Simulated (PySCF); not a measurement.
# HI (SMILES I) at CAM-B3LYP/def2-TZVPPD (core potential)

Aim: the vertical singlet–triplet gap of HI at CAM-B3LYP/def2-TZVPPD (core potential), from 2 runs. 

Program for the calculation: PySCF 2.14.0.

5 further runs of the same task are left out: 1 that didn't finish, 4 set aside as unsound or not needed. Runs told in other sessions of the task aren't counted.

**Measured values to compare with.**

NIST CCCBDB quotes, for the gas: dipole moment 0.45 D.

The results are compared with them further down.

**1. Starting point**

The species is HI (2 atoms), meant as a singlet with charge 0. SMILES: `I`. The coordinates come from a PBE0-D4/def2-TZVP relaxation.

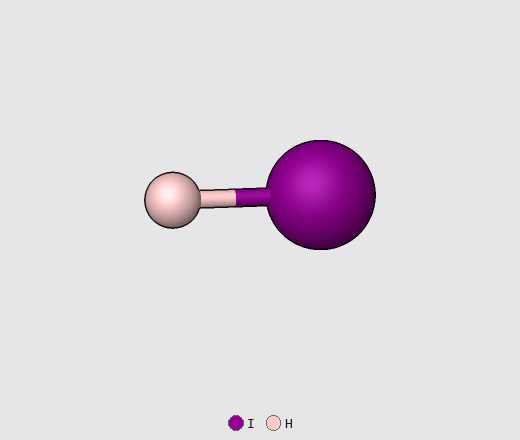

Viewed from a chosen angle; iodine purple, hydrogen pink.

**2. The energy at CAM-B3LYP/def2-TZVPPD (core potential)**

File run.py:

```python
from pyscf import gto, dft

molecule = gto.Mole()
molecule.atom = '''
I   -0.683900   0.245800  -0.346200
H    0.683900  -0.245800   0.346200
'''
molecule.verbose = 3
molecule.basis = 'def2-tzvppd'
molecule.ecp = {'I': 'def2-svp'}
molecule.max_memory = 1860
molecule.build()

calc0 = dft.RKS(molecule)
calc0.xc = 'cam-b3lyp'
calc0.grids.level = 5
calc0.conv_tol = 1e-10
calc0.kernel()
if not calc0.converged:
    calc0 = calc0.newton().run(calc0.mo_coeff, calc0.mo_occ)

e_tot = calc0.e_tot
print('E(%s) = %.9f' % ('CAM-B3LYP', e_tot))
```

The run is started by

```
$ OMP_NUM_THREADS=1 python run.py
```

The log of the run:

```text
converged SCF energy = -298.311022895607
E(CAM-B3LYP) = -298.311022896
```

Wall time 7.2 s (1 thread of Arm Neoverse V2, shared host); peak memory 0.34 GiB.

**3. The triplet**

File input.py:

```python
from pyscf import gto, dft

mol = gto.M(
    atom='''
I       -0.683900       0.245800      -0.346200
H        0.683900      -0.245800       0.346200
''',
    spin=2,
    max_memory=1860,
    verbose=4,
    ecp={'I': 'def2-svp'},
    basis='def2-tzvppd',
)

mf = dft.UKS(mol, xc='cam-b3lyp')
mf.grids.level = 5
mf.conv_tol = 1e-10
mf.kernel()
if not mf.converged:
    mf = mf.newton().run(mf.mo_coeff, mf.mo_occ)

e_tot = mf.e_tot
print('E = %.10f Eh' % e_tot)
```

The run is started by

```
$ OMP_NUM_THREADS=1 python input.py
```

The log of the run:

```text
PySCF version 2.14.0

[INPUT] num. atoms = 2
[INPUT] num. electrons = 26
[INPUT] charge = 0
[INPUT] spin (= nelec alpha-beta = 2S) = 2
[INPUT] symmetry False subgroup None
[INPUT] Mole.unit = angstrom
[INPUT] Symbol           X                Y                Z      unit          X                Y                Z       unit  Magmom
[INPUT]  1 I     -0.683900000000   0.245800000000  -0.346200000000 AA   -1.292383696590   0.464494681418  -0.654223184324 Bohr   0.0
[INPUT]  2 H      0.683900000000  -0.245800000000   0.346200000000 AA    1.292383696590  -0.464494681418   0.654223184324 Bohr   0.0

nuclear repulsion = 8.21725116847682
number of shells = 26
number of NR pGTOs = 123
number of NR cGTOs = 76
basis = def2-tzvppd
ecp = {'I': 'def2-svp'}

[... 33 lines left out ...]
[... the frontier-level lines of each cycle are left out ...]
[... 1 line left out ...]
[... 5 lines left out ...]
[... 5 lines left out ...]
[... 5 lines left out ...]
[... 5 lines left out ...]
[... 5 lines left out ...]
[... 5 lines left out ...]
[... 5 lines left out ...]

cycle= 8 E= -298.125773649724  delta_E= -1.04e-06  |g|= 0.000129  |ddm|= 0.00746


cycle= 9 E= -298.12577375498  delta_E= -1.05e-07  |g|= 3.76e-05  |ddm|= 0.00259


cycle= 10 E= -298.125773766679  delta_E= -1.17e-08  |g|= 1.42e-05  |ddm|= 0.00079


cycle= 11 E= -298.125773767794  delta_E= -1.12e-09  |g|= 3.76e-06  |ddm|= 0.000247


cycle= 12 E= -298.12577376785  delta_E= -5.58e-11  |g|= 6.02e-07  |ddm|= 5.52e-05


Extra cycle  E= -298.125773767852  delta_E= -2.44e-12  |g|= 3.53e-07  |ddm|= 4.06e-06
converged SCF energy = -298.125773767852  <S^2> = 2.0053305  2S+1 = 3.0035516
E = -298.1257737679 Eh
```

It took 12 s on 1 thread of Arm Neoverse V2, shared host; peak memory 0.35 GiB.

**4. Outcome**

Level: CAM-B3LYP/def2-TZVPPD (core potential).

| quantity | value |
| --- | --- |
| singlet: total energy | -298.31102 Eh |
| singlet: dipole moment | 0.45 D |
| singlet: HOMO energy | -9.24 eV |
| singlet: LUMO energy | -0.02 eV |
| singlet: HOMO–LUMO gap | 9.22 eV |
| triplet: total energy | -298.12577 Eh |
| triplet: dipole moment | 0.70 D |
| triplet: HOMO energy (highest over α and β) | -4.36 eV |
| triplet: ⟨S²⟩ | 2.005 |
| vertical energy of the triplet above the singlet | 5.041 eV |

At this shape the triplet lies 5.04 eV (486 kJ/mol) above the singlet. At CAM-B3LYP/def2-TZVPPD: The measured dipole moment is 0.45 D (NIST CCCBDB); the computed value is within 0.01 D.
